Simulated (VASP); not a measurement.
# Density of states of YIr₂Si₂

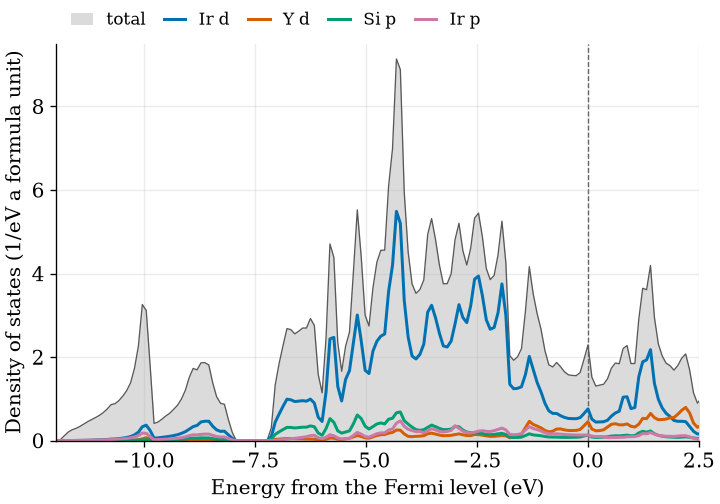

YIr₂Si₂ (space group I4/mmm, No. 139), a = 4.017 Å and c = 9.862 Å. Calculated in VASP with the LDA functional (8 × 8 × 8 k-points). The cell was relaxed with LDA. Zero is the Fermi level.

At the Fermi level there are 2.3 states per eV and formula unit; within 0.3 eV of it the states are a mix of Ir d (35 %) and Y d (20 %). Free of electron–phonon enhancement, the electronic heat capacity that goes with it has γ = 5.5 mJ/(mol K²). From about −7.1 eV up to zero the filled states follow one another without a break and hold 25 electrons a formula unit; taken together they are mostly Ir d (about 55 %). Of the uppermost eV alone Ir d makes up only about 35 %. The next group, from −11.8 to −8.0 eV, holds 4 electrons. The run's other 8 electrons a formula unit lie deeper. Shares are parts of the total, and like the curves by orbital they count only what lies inside spheres round the atoms. The run leaves out spin–orbit coupling, which for Ir splits and shifts bands noticeably. YIr₂Si₂ is reported in other crystal structures too.

Cost of the run (VASP, SCF and DOS, LDA, YSi2Ir2, 5 atoms, k-mesh 8×8×8, cutoff 400 eV): 32 s of wall time on 4 MPI ranks of Intel Xeon Platinum 8259CL at 2.50GHz (Skylake/Cascade Lake), shared host.
